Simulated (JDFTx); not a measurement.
## Band-structure run, with input and output: Br

Br (Cmce, 4 atoms in the cell), computed with Kohn-Sham DFT of a periodic cell, PBEsol, PseudoDojo-SR-PBEsol-0.4.1-standard, no spin polarisation (JDFTx 1.7.0 (patched build)).

The structure derives from an entry of the Crystallography Open Database.

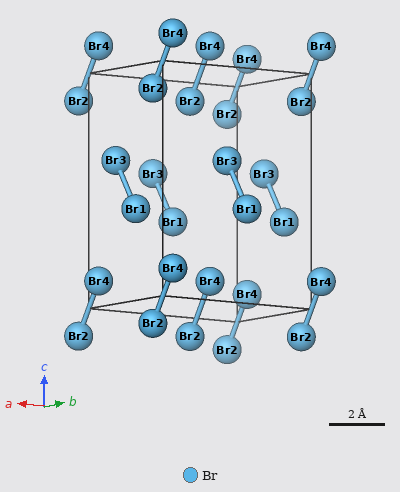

Fig. 1: The input geometry (ball-and-stick view of the cell 2 times as large as that of the calculation, set on its symmetry axes, seen at an oblique angle; atoms are numbered from 1 in the order of the input). An atom can appear more than once, as a periodic image. Near neighbours in the periodic cell (some may lie outside the picture): Br has 1 Br at 2.29 Å.

Results in brief:

| quantity | value |
| --- | --- |
| outcome | converged |
| space group (tolerance 0.01 Å) | Cmce (64) |
| electrons treated | 28 |
| gap on the band path | 1.76 eV |
| hardware | 1 thread of Intel Xeon (Granite Rapids), 192 GiB of memory available, shared host |
| wall time | 36 s |
| peak memory | 0.15 GiB |

The input:
```
lattice \
    6.3556213886     6.3556213886     0.0000000000 \
   -4.3889834107     4.3889834107     0.0000000000 \
    0.0000000000     0.0000000000    16.4449636543
coords-type Lattice
ion Br     0.3651000000     0.6349000000     0.3901000000 1
ion Br     0.1349000000     0.8651000000     0.8901000000 1
ion Br     0.6349000000     0.3651000000     0.6099000000 1
ion Br     0.8651000000     0.1349000000     0.1099000000 1

ion-species pseudo/Br.upf
elec-cutoff 23 184
elec-ex-corr gga-PBEsol
elec-smearing Fermi 0.0018374661
elec-n-bands 21
electronic-minimize nIterations 30 energyDiffThreshold 1e-06
davidson-band-ratio 1.3
forces-output-coords Cartesian
include path.kpoints
symmetries none
fix-electron-density run.$VAR

dump-name bands.$VAR
dump End Ecomponents EigStats BandEigs Kpoints Forces
```

File path.kpoints:
```
kpoint +0.0000000000 +0.0000000000 +0.0000000000 0.020000000000
kpoint +0.0615367918 -0.0615367918 +0.0000000000 0.020000000000
kpoint +0.1230735835 -0.1230735835 +0.0000000000 0.020000000000
kpoint +0.1846103753 -0.1846103753 +0.0000000000 0.020000000000
kpoint +0.2461471670 -0.2461471670 +0.0000000000 0.020000000000
kpoint +0.3076839588 -0.3076839588 +0.0000000000 0.020000000000
kpoint +0.3692207505 -0.3692207505 +0.0000000000 0.020000000000
kpoint +0.2461471670 -0.4128138337 +0.0000000000 0.020000000000
kpoint +0.1230735835 -0.4564069168 +0.0000000000 0.020000000000
kpoint +0.0000000000 -0.5000000000 +0.0000000000 0.020000000000
kpoint +0.0000000000 -0.5000000000 -0.2500000000 0.020000000000
kpoint +0.0000000000 -0.5000000000 -0.5000000000 0.020000000000
kpoint +0.1230735835 -0.4564069168 -0.5000000000 0.020000000000
kpoint +0.2461471670 -0.4128138337 -0.5000000000 0.020000000000
kpoint +0.3692207505 -0.3692207505 -0.5000000000 0.020000000000
kpoint +0.3164749290 -0.3164749290 -0.5000000000 0.020000000000
kpoint +0.2637291075 -0.2637291075 -0.5000000000 0.020000000000
kpoint +0.2109832860 -0.2109832860 -0.5000000000 0.020000000000
kpoint +0.1582374645 -0.1582374645 -0.5000000000 0.020000000000
kpoint +0.1054916430 -0.1054916430 -0.5000000000 0.020000000000
kpoint +0.0527458215 -0.0527458215 -0.5000000000 0.020000000000
kpoint +0.0000000000 +0.0000000000 -0.5000000000 0.020000000000
kpoint +0.0000000000 +0.0000000000 -0.2500000000 0.020000000000
kpoint +0.0000000000 +0.0000000000 +0.0000000000 0.020000000000
kpoint -0.0714285714 -0.0714285714 +0.0000000000 0.020000000000
kpoint -0.1428571429 -0.1428571429 +0.0000000000 0.020000000000
kpoint -0.2142857143 -0.2142857143 +0.0000000000 0.020000000000
kpoint -0.2857142857 -0.2857142857 +0.0000000000 0.020000000000
kpoint -0.3571428571 -0.3571428571 +0.0000000000 0.020000000000
kpoint -0.4285714286 -0.4285714286 +0.0000000000 0.020000000000
kpoint -0.5000000000 -0.5000000000 +0.0000000000 0.020000000000
kpoint -0.4346103753 -0.5653896247 +0.0000000000 0.020000000000
kpoint -0.3692207505 -0.6307792495 +0.0000000000 0.020000000000
kpoint -0.3692207505 -0.6307792495 -0.2500000000 0.020000000000
kpoint -0.3692207505 -0.6307792495 -0.5000000000 0.020000000000
kpoint -0.4346103753 -0.5653896247 -0.5000000000 0.020000000000
kpoint -0.5000000000 -0.5000000000 -0.5000000000 0.020000000000
kpoint -0.5000000000 -0.5000000000 -0.3333333333 0.020000000000
kpoint -0.5000000000 -0.5000000000 -0.1666666667 0.020000000000
kpoint -0.5000000000 -0.5000000000 +0.0000000000 0.020000000000
kpoint +0.0000000000 +0.0000000000 -0.5000000000 0.020000000000
kpoint -0.0555555556 -0.0555555556 -0.5000000000 0.020000000000
kpoint -0.1111111111 -0.1111111111 -0.5000000000 0.020000000000
kpoint -0.1666666667 -0.1666666667 -0.5000000000 0.020000000000
kpoint -0.2222222222 -0.2222222222 -0.5000000000 0.020000000000
kpoint -0.2777777778 -0.2777777778 -0.5000000000 0.020000000000
kpoint -0.3333333333 -0.3333333333 -0.5000000000 0.020000000000
kpoint -0.3888888889 -0.3888888889 -0.5000000000 0.020000000000
kpoint -0.4444444444 -0.4444444444 -0.5000000000 0.020000000000
kpoint -0.5000000000 -0.5000000000 -0.5000000000 0.020000000000
```

Run as:
```bash
jdftx -c 1 -i bands.in -o bands.out
```

Output:
```
*************** JDFTx 1.7.0 (patched build) ***************

Input parsed successfully to the following command list (including defaults):
[... the input with its defaults ...]

---------- Initializing the Grid ----------
R =
[      6.35562      6.35562            0  ]
[     -4.38898      4.38898            0  ]
[            0            0       16.445  ]
unit cell volume = 917.455
G =
[   0.494301  -0.715791          0  ]
[   0.494301   0.715791         -0  ]
[         -0          0   0.382074  ]
Minimum fftbox size, Smin = [  48  48  104  ]
Chosen fftbox size, S = [  48  48  108  ]

---------- Initializing tighter grid for wavefunction operations ----------
R =
[      6.35562      6.35562            0  ]
[     -4.38898      4.38898            0  ]
[            0            0       16.445  ]
unit cell volume = 917.455
G =
[   0.494301  -0.715791          0  ]
[   0.494301   0.715791         -0  ]
[         -0          0   0.382074  ]
Minimum fftbox size, Smin = [  36  36  72  ]
Chosen fftbox size, S = [  36  36  72  ]

---------- Exchange Correlation functional ----------
Initalized PBEsol GGA exchange.
Initalized PBEsol GGA correlation.

---------- Setting up pseudopotentials ----------
Width of ionic core gaussian charges (only for fluid interactions / plotting) set to 0

Reading pseudopotential file 'pseudo/Br.upf':
  'Br' pseudopotential, 'PBESOL' functional
  Generated using ONCVPSP code by D. R. Hamann
  7 valence electrons, 2 orbitals, 6 projectors, 1001 radial grid points, with lMax = 2
    4S    l: 0   occupation:  2.0   eigenvalue: -0.739906
    4P    l: 1   occupation:  5.0   eigenvalue: -0.288675
  Core radius for overlap checks: 1.88 bohrs.

Initialized 1 species with 4 total atoms.

Folded 50 k-points by 1x1x1 to 50 k-points.

---------- Setting up k-points, bands, fillings ----------
No reducable k-points.
Computing the number of bands and number of electrons
Calculating initial fillings.
nElectrons:  28.000000   nBands: 21   nStates: 50

----- Setting up reduced wavefunction bases (one per k-point) -----
average nbasis = 4837.020 , ideal nbasis = 4833.599

---------- Setting up ewald sum ----------
Optimum gaussian width for ewald sums = 3.076770 bohr.
Real space sum over 1183 unit cells with max indices [  6  6  3  ]
Reciprocal space sum over 2541 terms with max indices [  5  5  10  ]

---------- Allocating electronic variables ----------
Reading n from file 'run.n' ... done
Initializing wave functions:  linear combination of atomic orbitals
Note: number of bands (21) exceeds available atomic orbitals (16)

----------- Band structure minimization -------------
Minimization will be done independently for each quantum number.

---- Minimization of quantum number:     0  [ +0.0000000 +0.0000000 +0.0000000 ]  0.040000000 ----
BandDavidson: Iter:   0  Eband: +0.060330762222043
BandDavidson: Iter:   1  Eband: +0.010154684651362  dEband: -5.017608e-02
BandDavidson: Iter:   2  Eband: -0.000114612497461  dEband: -1.026930e-02
BandDavidson: Iter:   3  Eband: -0.002589791404680  dEband: -2.475179e-03
[... 793 lines of inner loops ...]
BandDavidson: Iter:   9  Eband: -0.003826068180701  dEband: -1.806402e-06
BandDavidson: Iter:  10  Eband: -0.003826859324437  dEband: -7.911437e-07
BandDavidson: Converged (dEband<1.000000e-06)
	FillingsUpdate:  mu: +0.088384968  nElectrons: 28.000000

Dumping 'bands.eigStats' ...
	eMin: -0.532460 at state 23 ( [ +0.000000 +0.000000 +0.000000 ] spin 0 )
	HOMO: +0.054991 at state 11 ( [ +0.000000 +0.500000 +0.500000 ] spin 0 )
	mu  : +0.088385
	LUMO: +0.119715 at state 1 ( [ +0.061537 -0.061537 +0.000000 ] spin 0 )
	eMax: +0.428543 at state 9 ( [ +0.000000 +0.500000 +0.000000 ] spin 0 )
	HOMO-LUMO gap: +0.064724
	Optical gap  : +0.066208 at state 1 ( [ +0.061537 -0.061537 +0.000000 ] spin 0 )
Done!
```
